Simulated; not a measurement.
# V_C (0) in a 60-atom cell of K2PdC2 (P-3m1), part 2 of 2

One charge state (0) of a vacancy in K2PdC2 (P-3m1), run in a cell of 60 host atoms with 1 C taken out.

Plane-wave PAW DFT, PBEsol; relaxation and single points of a defect supercell.

So far: The structure; Relaxing the atoms, PBEsol.

**2. Relaxing the atoms, PBEsol (continued)**

Level of this step: plane-wave PAW DFT, PBEsol; relaxation of all atoms of a defect supercell.

The steps of the relaxation:

| step | energy less that of the first step (eV) | largest force component (eV/Å) |
| --- | --- | --- |
| 1 | 0.0000 | 12.3944 |
| 2 | -2.8576 | 2.4113 |
| 3 | -3.1405 | 0.3040 |
| 4 | -3.1484 | 0.0982 |
| 5 | -3.1503 | 0.0572 |
| 6 | -3.1508 | 0.0182 |

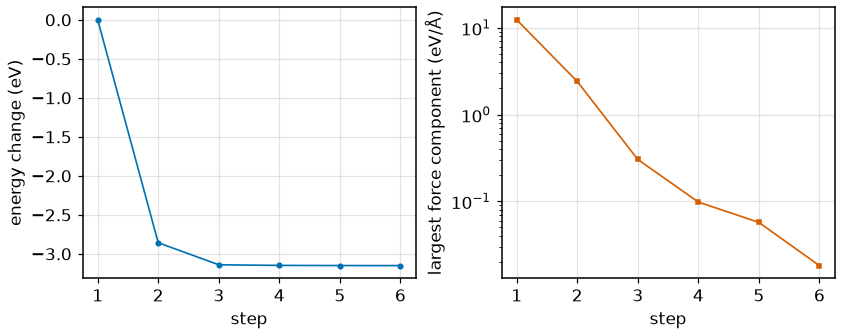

Energy and largest force along the relaxation.

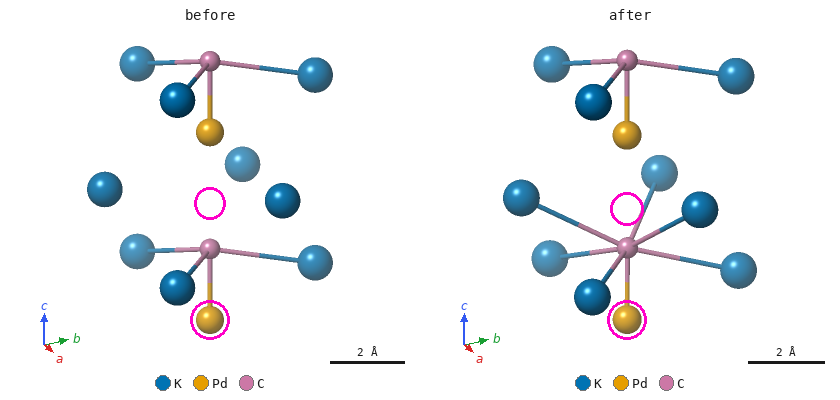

Before and after: the atoms that start within 5 Å of the centre. Pd53, which moves most, is ringed if it is among them. A ring with no atom in it marks the empty centre. Bonds to atoms that aren't drawn are left out.

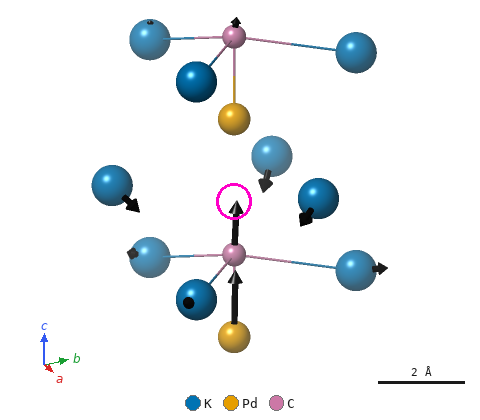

Displacements in the relaxation from the typed sites near the centre, exaggerated, the mean shift taken out; the longest in the cell stands for 0.28 Å. A ring marks the centre wherever it is empty. Bonds to atoms that aren't drawn are left out.

The atoms that moved most (Å, from the sites as typed, ahead of the random displacement, the mean shift of all atoms taken out):

| atom | dx | dy | dz | length |
| --- | --- | --- | --- | --- |
| Pd53 | 0.002 | 0.005 | 0.278 | 0.278 |
| C54 | 0.002 | 0.011 | 0.230 | 0.231 |
| K51 | -0.073 | -0.040 | -0.100 | 0.130 |
| K21 | 0.072 | -0.044 | -0.099 | 0.130 |
| K11 | -0.001 | 0.084 | -0.086 | 0.120 |
| K52 | 0.001 | 0.080 | 0.003 | 0.080 |
| K42 | 0.059 | -0.038 | 0.003 | 0.070 |
| C58 | 0.001 | 0.007 | 0.069 | 0.069 |

The largest force component ends at 0.0182 eV/Å, within the tolerance of 0.02 eV/Å. The energy fell by 3.15 eV, counted from the randomly displaced start.

Neighbours of the ideal centre at the end:

| atom | distance (Å) |
| --- | --- |
| C54 | 1.042 |
| Pd57 | 1.991 |
| K51 | 2.874 |
| K11 | 2.888 |
| K21 | 2.889 |
| Pd53 | 2.973 |
| K42 | 3.491 |
| K12 | 3.501 |
| K52 | 3.502 |

**3. Single point on the relaxed structure**

This run also reports how far each state near the gap is spread.

The input, q0.point/input.yaml:

```yaml
crystal:
  checkpoint: "../q0.relax.run"
  host: checkpoint
basis:
  ecutwfc: 420
  xc_grid: 2
hamiltonian:
  xc: pbesol
kpoints:
  mp_grid: { grid: [1, 1, 1], shift: [0.25, 0.25, 0.25] }
scf:
  occupations: { method: fixed }
  max_iter: 100
output:
  forces: true
  eigenvalues: true
  charged_corrections:
    epsilon: [3.61, 3.61, 9.37]
    static_epsilon: [6.18, 6.18, 20.91]
    defect_position: [0.5, 0.666667, 0.310098]
  eigenstates: { localisation: true }
  populations: true
  band_densities: [{ bands: [v1, v1] }, { bands: [c1, c1] }]
  write_density: true
  write_potential: true
  volumetric_format: npy
checkpoint:
  read: "../q0.relax.run"
  write: "../q0.point.run"
  compress: false
  write_wavefunctions: false
  write_every: 100000
```

Command:

```console
> dft run input.yaml --threads 4 --pin off --max-ram 6594MiB --backend cpu --events-out ev --progress --plain --runs-dir out
```

Numbers of over 12 decimals in the logs are rounded to 6 here.

Log:

```text
[...]
crystal.checkpoint: the structure is that of <dir>, a `relax` run, at its step 6: its result, under pbesol at a charge of 0 e; 59 atoms read, 0 with a starting moment; crystal.structure_sha256 for this input is
[...]
Crystal: 59 atoms, lattice volume = 1405.716 Å³
Basis set: ecut = 420 eV, 27449 PW (Γ), exchange–correlation on 144×216×144 points (8 copies of the dense FFT grid, shifted against one another)
Bands: 321, of which v1, the nominal top of the filled ones, is band 262 counted from 1 (261 counted from 0)
Symmetry: 1 space group operations
[...]
k-points: 1
[...]
Stability of the state it starts from, as read at its close in the unpolarized treatment: not read negative (Ritz values of 1 − χ₀K, real part plus size of imaginary part, from 0.90 to 1.4, by its mixing steps under no symmetry)
[...]
SCF iter   1: F=—  HF=-124930.589799 eV  |F-HF|=—  |Δ(HF+E_count)|=         —  Δρ=4.56e-7  dr2=3.02e-9  ethr=1.82e-12  ⟨swp⟩=3.0  Hψ=791  notcnv=0
[...]
SCF iter   4: F=-124930.589799 eV  HF=-124930.589799 eV  |F-HF|=1.75e-9  |Δ(HF+E_count)|=  8.44e-10  Δρ=6.74e-7  dr2=4.20e-9  ethr=1.00e-12  ⟨swp⟩=5.0  Hψ=1475  notcnv=0
SCF 1 converged in 4 iterations: F = -124930.589799 eV  dr2 = 4.20e-9
[...]
SCF converged after 4 iterations
Free energy (F): -124930.589799 eV
[...]
Internal energy: -124930.589799 eV  (E = F + TS)
E sigma→0 (E₀):  -124930.589799 eV
Fermi energy:    5.750367 eV
[...]
--- Forces (eV/Å), atoms counted from 1 ---
  atom   1  K     -0.00034792    -0.00006050    -0.00044959
  atom   2  K     -0.00002209     0.00030617     0.00022808
  [... 8 atoms left out ...]
  atom  11  K      0.00023293    -0.00052311    -0.00059950
  atom  12  K     -0.00250565    -0.00138157    -0.00044102
  [... 8 atoms left out ...]
  atom  21  K      0.00035486     0.00000690    -0.00125132
  [... 20 atoms left out ...]
  atom  42  K      0.00052094     0.00048921    -0.00038817
  [... 8 atoms left out ...]
  atom  51  K      0.00047675     0.00072562     0.00028020
  atom  52  K     -0.00045300     0.00154350     0.00044685
  atom  53  Pd     0.00399535    -0.00313401    -0.01813095
  atom  54  C     -0.00332463     0.00117276     0.01157025
  [... 2 atoms left out ...]
  atom  57  Pd     0.00302239     0.00057985     0.00973127
  [... 1 atom left out ...]
  atom  59  C     -0.00323748    -0.00384150    -0.00565319
  max |Σ_I F_I| component: 1.42e-5 eV/Å
--- Band table (eV) ---
[...]
--- Löwdin populations: 59 sites ---
  site symbol       q [e]
     0      K      8.4254
     1      K      8.4236
  [... 8 atoms left out ...]
    10      K      8.4535
    11      K      8.4675
  [... 8 atoms left out ...]
    20      K      8.4526
  [... 20 atoms left out ...]
    41      K      8.4622
  [... 8 atoms left out ...]
    50      K      8.4511
    51      K      8.4747
    52     Pd     17.2046
    53      C      5.1740
  [... 2 atoms left out ...]
    56     Pd     17.4884
  [... 1 atom left out ...]
    58      C      4.6598
  spilling = 0.008171 (of n_electrons = 524.000000)
--- Band densities, each state counted as filled ---
  window                                       electrons  max residual (eV)  cut levels
  bands: [v1, v1]                               2.000000             1.1e-9           0
  bands: [c1, c1]                               2.000000             1.8e-6           0
```

It took 26 s on 4 threads of Arm Neoverse V2, shared host; peak memory 2.4 GiB.

The column dr2 measures how far the density is from self-consistency, as an energy; F and HF (Harris–Foulkes) agree once it is small.

States next to the filling edge at the first k-point, on the run's own zero (eigenstates.tsv). The participation number counts the atoms that a state is spread over, of 59; bands count from 0.

| spin | band | energy (eV) | occupation | participation | largest share on | share |
| --- | --- | --- | --- | --- | --- | --- |
| both | 256 | 4.697 | 2.00 | 19.3 | Pd48 | 0.11 |
| both | 257 | 4.705 | 2.00 | 18.8 | Pd38 | 0.12 |
| both | 258 | 4.708 | 2.00 | 24.2 | Pd3 | 0.07 |
| both | 259 | 4.711 | 2.00 | 18.8 | Pd8 | 0.12 |
| both | 260 | 4.780 | 2.00 | 7.6 | Pd53 | 0.25 |
| both | 261 | 5.750 | 2.00 | 3.9 | C54 | 0.45 |
| both | 262 | 5.753 | 0.00 | 3.9 | C54 | 0.45 |
| both | 263 | 6.807 | 0.00 | 49.8 | Pd28 | 0.04 |
| both | 264 | 6.884 | 0.00 | 48.1 | Pd48 | 0.04 |
| both | 265 | 6.991 | 0.00 | 40.8 | Pd8 | 0.04 |
| both | 266 | 7.065 | 0.00 | 34.1 | Pd28 | 0.07 |

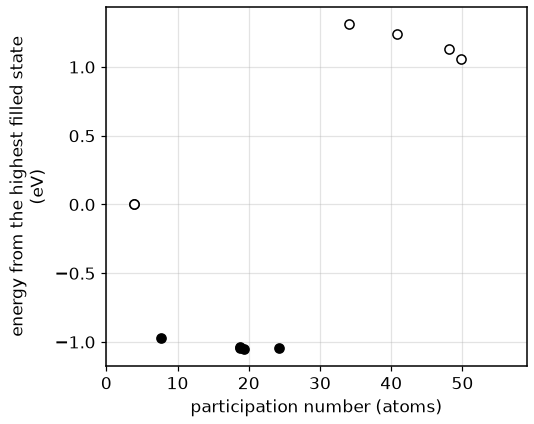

States next to the filling edge at the first k-point: energy against spread. Filled marks are occupied, open marks empty.

Under PBEsol at one point at (¼, ¼, ¼), the highest filled state is spread over 4 of 59 atoms, and the lowest empty one, 0.00 eV above it, is spread over 4 of 59 atoms.

Valence electrons by atom (Löwdin), nearest atoms first, with the excess over far atoms of the same element, which can also hold differences between inequivalent host sites (the log counts sites from 0):

| atom | distance from the centre (Å) | electrons | excess |
| --- | --- | --- | --- |
| C54 | 1.04 | 5.174 | 0.457 |
| Pd57 | 1.99 | 17.488 | 0.119 |
| K51 | 2.87 | 8.451 | 0.025 |
| K11 | 2.89 | 8.453 | 0.027 |
| K21 | 2.89 | 8.453 | 0.026 |
| Pd53 | 2.97 | 17.205 | -0.165 |
| K42 | 3.49 | 8.462 | 0.036 |
| K12 | 3.50 | 8.467 | 0.041 |

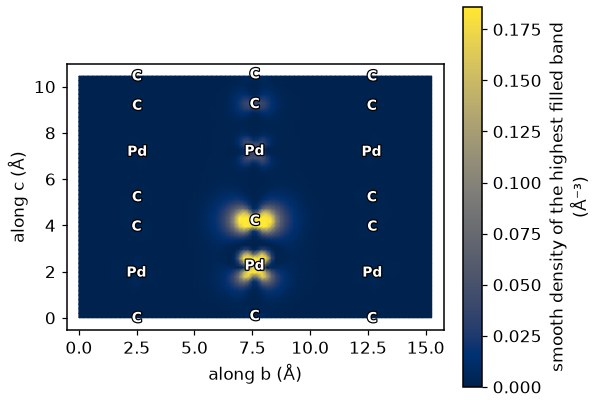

Smooth density of the highest filled band in the bc plane at fractional x = 0.500, through the centre, with atoms of Pd and C within 0.45 Å of it.

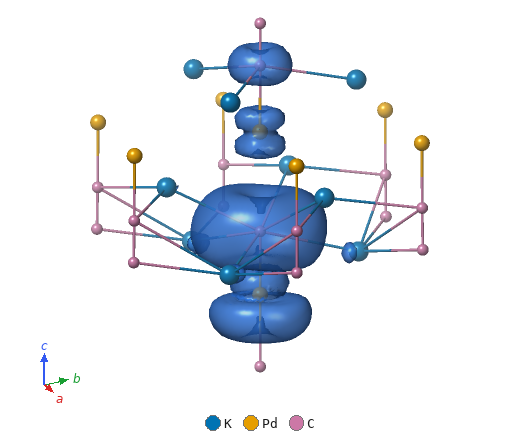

Surface of smooth density of the highest filled band = 0.0089 Å⁻³, which holds about 70 % of the integral of its size. Atoms within 5.5 Å of the centre are drawn.

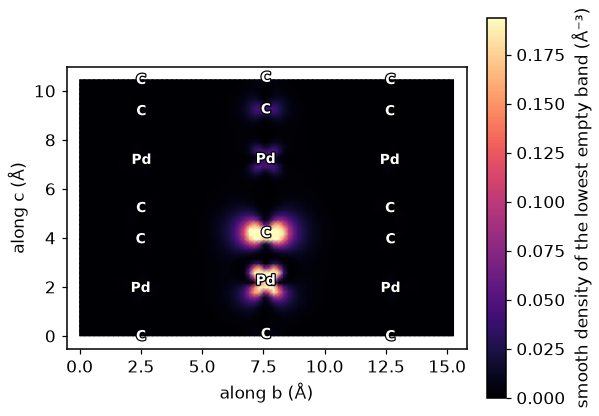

Smooth density of the lowest empty band in the bc plane at fractional x = 0.500, through the centre, with atoms of Pd and C within 0.45 Å of it.

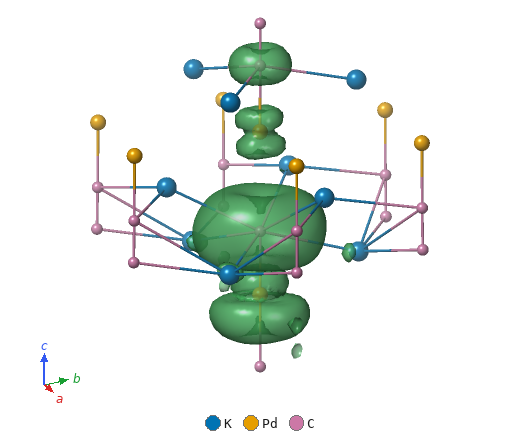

Surface of smooth density of the lowest empty band = 0.009 Å⁻³, which holds about 70 % of the integral of its size. Atoms within 5.5 Å of the centre are drawn.

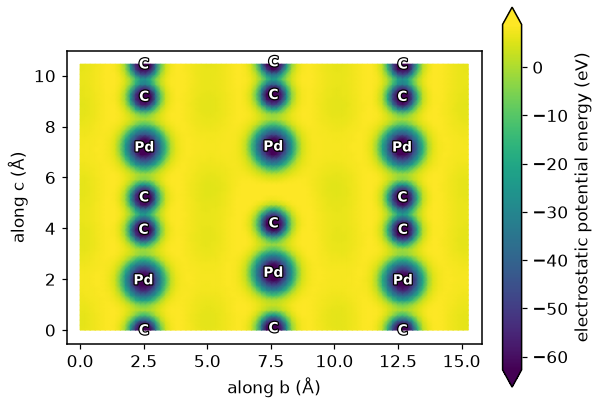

Electrostatic potential energy in the bc plane at fractional x = 0.500, through the centre, with atoms of Pd and C within 0.45 Å of it. With pseudopotentials it is smooth inside the atoms' cores, unlike the true potential.

**4. Outcome**

```
charge                                                                 : 0
total moment                                                           : none, the run has no spin polarisation
energy gained in the first finished relaxation of this state as set up : 3.15 eV, from the randomly displaced start
largest displacement from the ideal sites                              : 0.28 Å
atoms nearest to the centre                                            : C 1.04, Pd 1.99, K 2.87, K 2.89, K 2.89, Pd 2.97 Å
highest filled state at the first k-point                              : spread over 4 of 59 atoms
lowest empty state at the first k-point                                : 0.00 eV above it, spread over 4 of 59 atoms
```

In words: At charge 0 the cell relaxes by 3.15 eV from its start (a figure that depends in part on that start) in its first finished relaxation; after the last one (PBEsol) atoms stand up to 0.28 Å from the ideal sites; at the first k-point the highest filled state is spread over 4 of 59 atoms and the lowest empty one lies 0.00 eV above it. place-levels (PBEsol) holds charge 0 at 0 μB, and puts (+1/0) at 0.54 eV and (0/−1) at 1.00 eV above the valence top, with a gap of 1.34 eV. The energy fell by 3.151 eV from the randomly displaced start; against the sites as typed, Pd53 ends farthest off, by 0.28 Å, once the mean shift is taken out. Filled and empty levels lie under 1 eV apart, and no spin-polarised run was made, so a triplet could lie lower. Keep in mind: one k-point off the zone centre stands for the whole zone; PBEsol makes the gap too small and tends to spread out bound carriers; spin–orbit coupling, which can matter with heavy atoms, is left out.

[Logs are printed without paths, hosts, clocks, repeated set-up lines and the standing remarks that a program may print on its own settings, such as how far it seeks lower states.]

[Hosts, paths, dates, database ids (printed as entryN), source tags and the programs' standing remarks are cut or masked in the printed files.]

[A defect's name tells the site on which it was built; relaxed atoms can leave that site.]

[For some hosts the program warned that the k-mesh of the response run may be too coarse for force constants and the static dielectric constant; such warnings are not shown here.]
